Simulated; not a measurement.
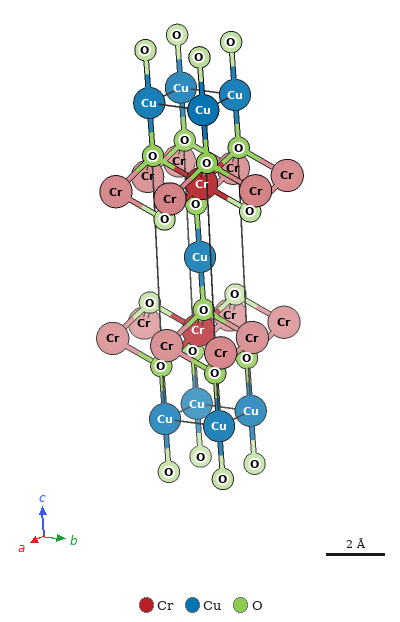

The input geometry (ball-and-stick view of the reduced cell, seen slightly off an axis; neighbours outside the cell are drawn fainter). Near neighbours in the crystal (not all of them lie inside the picture): Cr has 6 O at 2.02 Å; Cu has 2 O at 1.88 Å; O has 3 Cr at 2.02 Å and 1 Cu at 1.88 Å.

## CrCuO₂: single-point calculation

CrCuO₂ (R-3m, 8 atoms in the cell), computed with DFT PBE+U, scalar-relativistic, plane waves, PAW, Ueff = 3.7 eV on Cr d; Ueff = 4 eV on Cu d, spin-polarised.

The structure derives from an entry of the Crystallography Open Database. Figures and captions count atoms from 1; the log counts them from 0 in places.

### Output
```
basis.fft_grid_basis auto: the FFT boxes are laid along the combinations [[1, 0, -1], [0, 1, -1], [0, 0, 1]] of the cell's own vectors, 3.037, 3.037 and 11.630 Å long. The dense box has 24×24×80 points. Along the cell's own vectors, as sized, it would have 80×80×80, 11.11 times as many. Of the 6 symmetry operations that the crystal satisfies within crystal.symmetry.tolerance (time reversal apart; of a slab, those that keep its plane) the dense box along the cell's own vectors carries 6, and the one as laid loses 4 of those. basis.fft_grid_basis: typed keeps the cell's own vectors: state it where this run's energies or levels are differenced outside the engine with another run's, or held beside a run that keeps those vectors.
Cr: projections on atomic orbitals take those of the free atom [Ne] 3s2 3p6 3d5 4s1, of charge +0.00 (hamiltonian.pseudopotentials.projection_atoms); the dataset's partial waves leave at most 7.0e-7 of an orbital's norm unspanned inside its sphere
Cu: projections on atomic orbitals take those of the free atom [Ne] 3s2 3p6 3d10 4s1, of charge +0.00 (hamiltonian.pseudopotentials.projection_atoms); the dataset's partial waves leave at most 2.0e-6 of an orbital's norm unspanned inside its sphere
O: projections on atomic orbitals take those of the free atom [He] 2s2 2p4, of charge +0.00 (hamiltonian.pseudopotentials.projection_atoms); the dataset's partial waves leave at most 1.9e-8 of an orbital's norm unspanned inside its sphere
Engine: dft, x86_64-unknown-linux-gnu
Pseudopotentials: kind: paw
Pseudopotential: Cr, paw, valence charge 14, recommended cutoff 420 eV (normal), Cr.paw
Pseudopotential: Cu, paw, valence charge 19, recommended cutoff 420 eV (normal), Cu.paw
Pseudopotential: O, paw, valence charge 6, recommended cutoff 420 eV (normal), O.paw
Functional definition: PBE
  parameter kappa = 0.804
  parameter beta = 0.06672455060314922
  exchange = pbe_x(kappa = kappa, mu = beta*pi^2/3)
  correlation = pbe_c(beta = beta)
Crystal: 8 atoms, lattice volume = 91.853 Å³
Basis set: ecut = 420 eV, 1785 PW (Γ), FFT grids on a1−a3, a2−a3, a3, exchange–correlation on 48×48×160 points (8 copies of the dense FFT grid, shifted against one another)
Bands: 58, of which v1, the nominal top of the filled ones, is band 45 counted from 1 (44 counted from 0)
Symmetry: 6 space group operations
Space group: R3m (ITA 160), of the structure as read, at distance tolerance 4.5e-5 Å
Magnetic group: BNS 160.68 (UNI 1298), of the structure as read, at distance tolerance 4.5e-5 Å
k-points: 65 of 512 (time reversal used)
Non-local potential: Cr, projectors of the file, l = 0: 3, l = 1: 2, l = 2: 3, l = 3: 1
Non-local potential: Cu, projectors of the file, l = 0: 3, l = 1: 2, l = 2: 3, l = 3: 1
Non-local potential: O, projectors of the file, l = 0: 2, l = 1: 2, l = 2: 1
PAW form: soft (Blöchl's): semilocal exchange-correlation on the pseudo side does not see the compensation charge
PAW one-centre angular grid: Cr, 590 points (default); XC on 64 Gauss nodes
PAW one-centre angular grid: Cu, 590 points (default); XC on 64 Gauss nodes
PAW one-centre angular grid: O, 110 points (default); XC on 64 Gauss nodes
Initial density: read from a saved state, or passed on in memory by an earlier SCF of this step, an earlier step, the calling program or the single point that the run made first
Starting moments: Σ|m| = 5.66 μB on 4 of 8 sites; this step starts from the density that it was given
Initial wavefunctions: pseudopotential atomic-orbital guess
Functional: x = pbe(κ = 0.804, μ = 0.2195149727645171), c = pbe(β = 0.06672455060314922)
the translation (0.5, 0.5, 0.5) carries every atom to within crystal.symmetry.tolerance of an atom of its element with the starting moment reversed, but both spin channels are solved: the run starts from a saved state that isn't shown to keep it, or this solve from the single point that its walk made first
iter 1 solved again at ethr=1.11e-7 eV; its pass at ethr=3.10e-3 eV (dr2=9.98e-5 eV) is discarded
SCF iter   1: F=—  HF=-22271.928553 eV  |F-HF|=—  |Δ(HF+E_count)|=         —  Δρ=3.28e-7 (↑3.26e-7 ↓3.28e-7)  dr2=1.45e-10  dr2_m=3.12e-11  M=0.000 μB ∫|m|=6.444 μB  β_m=0.30  ethr=1.11e-7  ⟨swp⟩=3.2  Hψ=44083  notcnv=0
eigensolver tolerance schedule: the retry pair's looser diagonalisation over-reported the residual by 689162.81 of it (diagonalisation noise at an unbounded share of the residual, at the tolerance the schedule requests for it); recorded, not acted on — ethr = c·dr2/N_el stays at c = 1.0e-1
preconditioner: auto → Resta (q_TF=auto, 2.719 Å⁻¹)  ε∞=8.4  [insulator: Δε(μ)=2.385 eV  Ē_g=10.813 eV  σ=0.050 eV  W_gap=1.00  n_scr=38 (ndim 8)  ℏωp=29.5 eV  f_vac=0.019  D(μ)=0.00/eV (n_scr^D=0)  ε∞_Penn≈8.4]
spin=Collinear: Resta preconditioning applied to the charge; magnetization (m = ρ↑ − ρ↓) channel mixes plain (no charge-response kernel on spin).
SCF iter   2: F=-22271.928553 eV  HF=-22271.928553 eV  |F-HF|=5.82e-11  |Δ(HF+E_count)|=   2.91e-8  Δρ=1.91e-7 (↑1.91e-7 ↓1.91e-7)  dr2=8.40e-11  dr2_m=1.28e-12  M=0.000 μB ∫|m|=6.444 μB  ethr=1.00e-12  ⟨swp⟩=6.6  Hψ=24695  notcnv=0
SCF 1 converged in 2 iterations: F = -22271.928553 eV  dr2 = 8.40e-11
  greatest PAW one-centre occupation: 1.000 electrons in one spin orbital (limit 2), on the Cu atom at site 5 (counted from 0), in its partial waves of l = 0
NSCF: frozen V_eff on 65 k-points
Magnetocrystalline anisotropy: 0 of 65 k-points coupled
Magnetocrystalline anisotropy: 64 of 65 k-points coupled
Magnetocrystalline anisotropy: 65 of 65 k-points coupled
SCF converged after 2 iterations
Magnetization: 0.0000 μB (45.0000 up, 45.0000 down)
Absolute magnetization: 6.4464 μB (∫|ρ↑−ρ↓|, with the PAW one-centre terms)
Spin contamination: 3.0704 ħ² per cell (⟨S²⟩ above its minimum at these occupations)
Per-site moments (μB) at R_I (Å): [(2.5271007471604197, 0.8322112125447128), (-9.616069976371168e-10, 0.7741347071770778), (0.0509289841679175, 0.7741347085998326), (0.05092898507234036, 0.774134701486037), (-2.5271007469260454, 0.8322112104342019), (-6.841303148948923e-11, 0.774134701486037), (-0.05092898945550371, 0.7741347043315566), (-0.050928981752795664, 0.7741347071770778)]
Free energy (F): -22271.928553 eV
Harris-Foulkes:  -22271.928553 eV  (|F-HF|=5.82e-11)
Internal energy: -22271.928553 eV  (E = F + TS)
E sigma→0 (E₀):  -22271.928553 eV
Fermi energy:    11.152841 eV
--- Per-component energies (eV) ---
  E_band       = -1437.232388
  E_kinetic    = 1976.911345
  E_local      = -14117.935964  (includes V_loc(G=0)·N_el)
  E_nonlocal   = 1152.311516
  E_hartree    = 6051.315143
  E_xc         = -745.987793
  E_vxc        = -953.736903  (∫ρ·V_xc dr)
  E_hubbard    = 4.750344  (on-site DFT+U / exact-exchange correction)
  E_vhub       = -45.361830  (the Hubbard potential's part of the band-sum identity)
  E_paw        = -6364.697030  (= ΣΔE_a)
  E_vpaw       = -1552.060340  (= ΣTr[D̂ρ^β])
  E_aug_tail   = 0.010546  (compensation charges beyond the density's cutoff)
  E_ewald      = -10228.606659
  E_smearing   = -0.000000  (= −TS)
  E_closure    = -0.000000  (closes the sum)
  Σ components = -22271.928553   (vs F -22271.928553, Δ=0.00e0)
--- Forces (eV/Å), atoms counted from 1 ---
  atom   1  Cr     0.00000000     0.00000000     0.00000026
  atom   2  Cu     0.00000000     0.00000000     0.00000002
  atom   3  O      0.00000000     0.00000000     0.00453175
  atom   4  O      0.00000000    -0.00000000    -0.00453156
  atom   5  Cr    -0.00000000    -0.00000000    -0.00000055
  atom   6  Cu     0.00000000     0.00000000     0.00000002
  atom   7  O      0.00000000     0.00000000     0.00453163
  atom   8  O     -0.00000000    -0.00000000    -0.00453165
  max |Σ_I F_I| component: 8.41e-8 eV/Å
--- Stress (GPa, compression-positive) ---
       -0.023579       0.000000       0.000000
        0.000000      -0.023579       0.000000
        0.000000       0.000000      -0.015867
  P = ⅓ Tr σ = -0.0210 GPa (-0.210 kbar)
--- Band table (eV; the first three rows and the last of 130) ---
  k-point 0 ↑: bands = ["-100.1932", "-100.1931", "-62.6329", "-59.5152", "-57.6655", "-57.6655", "-57.5623", "-57.5623", "-57.5623", "-57.5623", "-33.9376", "-33.9031", "-33.9031", "-30.8895", "-30.8895", "-30.8088", "-8.8973", "-8.7480", "-7.6295", "-7.4149", "2.9040", "4.4231", "5.1743", "5.1743", "5.5100", "6.0583", "6.0583", "6.7450", "6.8039", "7.0665", "7.0665", "7.2944", "7.5257", "7.5257", "7.5554", "7.5554", "7.6823", "7.6823", "8.2849", "8.2849", "8.3517", "8.3517", "8.9701", "9.2778", "9.2778", "12.6382", "13.7006", "13.7006", "14.0138", "14.0138", "14.0474", "14.6919", "15.4379", "15.4379", "16.1946", "17.5733", "19.5407", "19.6933"]
  k-point 1 ↑: bands = ["-100.1930", "-100.1927", "-62.6291", "-59.5141", "-57.6654", "-57.6653", "-57.5637", "-57.5637", "-57.5627", "-57.5627", "-33.9340", "-33.9244", "-33.9078", "-30.9140", "-30.8948", "-30.8037", "-8.7580", "-8.6109", "-7.6228", "-7.4175", "3.1095", "4.5494", "4.6187", "5.3054", "5.3321", "6.1113", "6.3671", "6.5646", "6.7721", "6.8784", "7.1094", "7.3809", "7.4520", "7.4981", "7.5360", "7.6356", "7.6659", "7.6724", "8.0190", "8.1186", "8.5208", "8.5247", "8.7915", "9.2791", "9.3077", "12.8170", "13.1969", "13.6462", "13.9161", "14.1325", "14.2245", "14.7775", "15.3424", "15.3558", "16.8278", "18.1958", "19.8854", "20.3894"]
  k-point 2 ↑: bands = ["-100.1926", "-100.1923", "-62.6222", "-59.5092", "-57.6651", "-57.6650", "-57.5671", "-57.5670", "-57.5636", "-57.5636", "-33.9752", "-33.9253", "-33.9191", "-30.9735", "-30.9076", "-30.7919", "-8.4058", "-8.2586", "-7.6206", "-7.4333", "3.5739", "4.0770", "4.8618", "4.9174", "5.5865", "5.7118", "6.1513", "6.2654", "6.4754", "6.5148", "7.1676", "7.2067", "7.2352", "7.3076", "7.7821", "7.8350", "7.8496", "8.0813", "8.2215", "8.4039", "8.4693", "8.4998", "8.7684", "9.2215", "9.2843", "12.3941", "13.1879", "13.5809", "13.8048", "14.1285", "14.6365", "14.8756", "15.2327", "15.3444", "18.3596", "19.2524", "20.3961", "21.3498"]
  k-point 64 ↓: bands = ["-100.1938", "-100.1925", "-62.6328", "-59.5152", "-57.6655", "-57.6655", "-57.5623", "-57.5623", "-57.5623", "-57.5623", "-33.9376", "-33.9031", "-33.9031", "-30.8895", "-30.8895", "-30.8088", "-8.8499", "-8.8059", "-7.5442", "-7.4906", "3.0109", "4.0443", "5.1791", "5.1791", "6.0252", "6.0252", "6.3495", "6.5809", "6.7464", "6.8184", "7.2739", "7.2739", "7.5167", "7.5167", "7.5491", "7.5491", "7.5555", "7.5555", "7.9087", "7.9087", "8.9523", "8.9523", "9.0138", "9.0138", "9.0907", "13.2195", "13.2536", "13.7054", "13.7054", "14.0138", "14.0138", "14.6877", "15.4359", "15.4359", "16.8979", "17.1253", "19.4927", "19.6565"]
Occupation matrices written to [file]
--- Löwdin populations: 8 sites ---
  site symbol       q [e]    m [muB]
     0     Cr     12.6921     3.0100
     1     Cu     18.4601     0.0000
     2      O      6.8315     0.0474
     3      O      6.8315     0.0474
     4     Cr     12.6921    -3.0100
     5     Cu     18.4601    -0.0000
     6      O      6.8315    -0.0474
     7      O      6.8315    -0.0474
  spilling = 0.004105 (of n_electrons = 90.000000)
--- Occupation matrices: 4 shells (run DFT+U table (all-electron-ortho-atomic); ε = 2.17e-4) ---
  Cr0 d_3D: site group D3d (-3m)
  Cr0 d_3D up     Tr n = 3.6345  λ = 0.337 0.337 0.987 0.987 0.988  [2× xz 0.31 Eg(1.00) | 2× x2-y2 0.31 Eg(1.00) | z2 1.00 A1g(1.00)]
  Cr0 d_3D dn     Tr n = 0.6622  λ = 0.063 0.075 0.075 0.225 0.225  [z2 1.00 A1g(1.00) | 2× x2-y2 0.29 Eg(1.00) | 2× xz 0.29 Eg(1.00)]
  Cu1 d_3D: site group D3d (-3m)
  Cu1 d_3D up     Tr n = 4.8706  λ = 0.889 0.994 0.994 0.996 0.996  [z2 1.00 A1g(1.00) | 2× xz 0.49 Eg(1.00) | 2× x2-y2 0.49 Eg(1.00)]
  Cu1 d_3D dn     Tr n = 4.8706  λ = 0.889 0.994 0.994 0.996 0.996  [z2 1.00 A1g(1.00) | 2× xz 0.49 Eg(1.00) | 2× x2-y2 0.49 Eg(1.00)]
  Cr4 d_3D: site group D3d (-3m)
  Cr4 d_3D up     Tr n = 0.6622  λ = 0.063 0.075 0.075 0.225 0.225  [z2 1.00 A1g(1.00) | 2× x2-y2 0.29 Eg(1.00) | 2× xz 0.29 Eg(1.00)]
  Cr4 d_3D dn     Tr n = 3.6345  λ = 0.337 0.337 0.987 0.987 0.988  [2× xz 0.31 Eg(1.00) | 2× x2-y2 0.31 Eg(1.00) | z2 1.00 A1g(1.00)]
  Cu5 d_3D: site group D3d (-3m)
  Cu5 d_3D up     Tr n = 4.8706  λ = 0.889 0.994 0.994 0.996 0.996  [z2 1.00 A1g(1.00) | 2× xz 0.49 Eg(1.00) | 2× x2-y2 0.49 Eg(1.00)]
  Cu5 d_3D dn     Tr n = 4.8706  λ = 0.889 0.994 0.994 0.996 0.996  [z2 1.00 A1g(1.00) | 2× xz 0.49 Eg(1.00) | 2× x2-y2 0.49 Eg(1.00)]
  Tr n, λ and their labels are of the run-group-symmetrised matrices; stabiliser: 24 of 48 elements of G0×{1,Θ} (closed), max defect 8.2e-9 at τ = 4.6e-5
```

### File populations.tsv
```
# site	symbol	l	j	q_up	q_dn
# orbitals = lowdin
# n_electrons = 90.000000
# spilling = 0.004105
# projection_atom_Cr: [Ne] 3s2 3p6 3d5 4s1
# projection_atom_Cu: [Ne] 3s2 3p6 3d10 4s1
# projection_atom_O: [He] 2s2 2p4
0	Cr	0_3S	-	0.996037	0.996101
0	Cr	0_4S	-	0.223164	0.185305
0	Cr	1_3P	-	2.995774	2.996259
0	Cr	2_3D	-	3.636075	0.663379
1	Cu	0_3S	-	0.998778	0.998778
1	Cu	0_4S	-	0.358270	0.358270
1	Cu	1_3P	-	2.999290	2.999290
1	Cu	2_3D	-	4.873723	4.873723
2	O	0_2S	-	0.881635	0.879031
2	O	1_2P	-	2.557831	2.513032
3	O	0_2S	-	0.881635	0.879031
3	O	1_2P	-	2.557831	2.513032
4	Cr	0_3S	-	0.996101	0.996037
4	Cr	0_4S	-	0.185305	0.223164
4	Cr	1_3P	-	2.996259	2.995774
4	Cr	2_3D	-	0.663379	3.636075
5	Cu	0_3S	-	0.998778	0.998778
5	Cu	0_4S	-	0.358270	0.358270
5	Cu	1_3P	-	2.999290	2.999290
5	Cu	2_3D	-	4.873723	4.873723
6	O	0_2S	-	0.879031	0.881635
6	O	1_2P	-	2.513032	2.557831
7	O	0_2S	-	0.879031	0.881635
7	O	1_2P	-	2.513032	2.557831
```

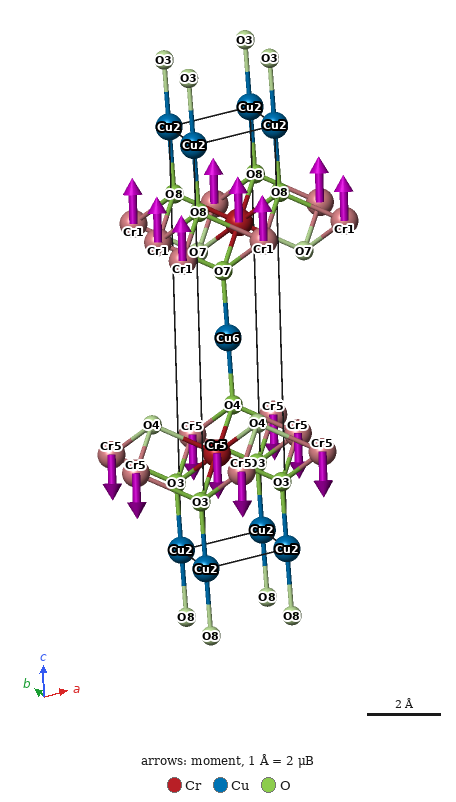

Magnetic moments of the sites as pink arrows (ball-and-stick view of the reduced cell, seen slightly off an axis; neighbours outside the cell are drawn fainter; atoms are numbered from 1 in the order of the input); small moments hardly show. The run is collinear, so the axis drawn is arbitrary. Site moments: Cr1 (2.53 μB); Cr5 (−2.53 μB); O7 (−0.05 μB); O3, O4 (0.05 μB); O8 (−0.05 μB). They are counted near the atoms and needn't add up to the moment of the cell.

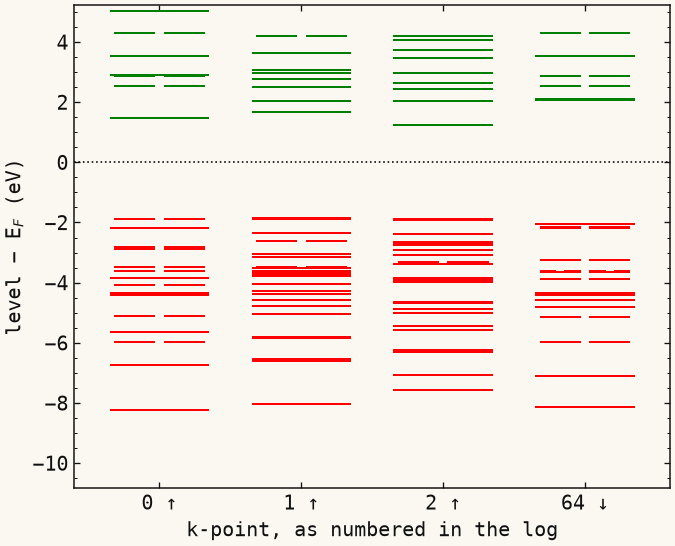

Kohn–Sham levels near the Fermi level (dotted) at the few k-points that the log prints; levels within 0.02 eV of each other stand side by side. Among these points the highest filled and lowest empty levels are 3.09 eV apart; the gap on the full mesh, 2.39 eV, has an edge at a point that isn't printed.

This output came from the following input.

### Input
```yaml
crystal:
  lattice:
    - [1.5186546833, -0.8767956902, 11.4970485875]
    - [0.0, 1.7535913805, 11.4970485875]
    - [-1.5186546833, -0.8767956902, 11.4970485875]
  atoms:
    - { symbol: Cr, position: [0.2499999997, 0.2499999997, 0.2499999997], spin: 2.78 }
    - { symbol: Cu, position: [-1.0e-10, -1.0e-10, -1.0e-10], spin: 0.05 }
    - { symbol: O, position: [0.0544107816, 0.0544107816, 0.0544107816] }
    - { symbol: O, position: [0.4455892187, 0.4455892187, 0.4455892187] }
    - { symbol: Cr, position: [0.7500000006, 0.7500000006, 0.7500000006], spin: -2.78 }
    - { symbol: Cu, position: [0.4999999999, 0.4999999999, 0.4999999999], spin: -0.05 }
    - { symbol: O, position: [0.5544107813, 0.5544107813, 0.5544107813] }
    - { symbol: O, position: [0.9455892183, 0.9455892183, 0.9455892183] }
basis:
  ecutwfc: 420
  ecutrho_ratio: 4
kpoints:
  mp_grid: { grid: [8, 8, 8] }
hamiltonian:
  xc: pbe
  hubbard:
    sites:
      - { species: Cr, l: d, u_eff: 3.7 }
      - { species: Cu, l: d, u_eff: 4.0 }
scf:
  occupations: { method: fermi_dirac, width: 0.05 }
  lower_state_search: "off"
output:
  forces: true
  stress: true
  eigenvalues: true
  populations: true
  hubbard: { sites: [{ species: Cr, l: d }, { species: Cu, l: d }] }
  eigenstates:
    nscf_kmesh: { grid: [8, 8, 8] }
    top_band: c60
    magnetocrystalline_anisotropy: {}
magnetization:
  spin_polarized: true
checkpoint:
  read: start.run
  write: ck
  compress: false
  write_wavefunctions: false
  write_every: 100000
```

Command:
```bash
dft run input.yaml --threads 4 --pin off --max-ram 10240MiB --backend cpu --events-out ev --progress --plain --runs-dir out
```

### Results in brief

- outcome: converged
- space group (tolerance 0.01 Å): R-3m (166)
- electrons treated: 90
- free energy: −22271.9286 eV
- Fermi energy: 11.153 eV
- gap on the k-point mesh: 2.39 eV
- net moment of the cell: 0.00 μB
- integrated absolute moment: 6.45 μB
- pressure: −0.02 GPa
- largest force (length of the vector): 0.005 eV/Å
- hardware: 4 threads of Intel Xeon (Sapphire Rapids), 64 GiB of memory available, shared host
- wall time: 74 s (CPU time 4.6 min)
- peak memory: 1.5 GiB

### Remarks

The program warns: the state was not tested for a lower one.
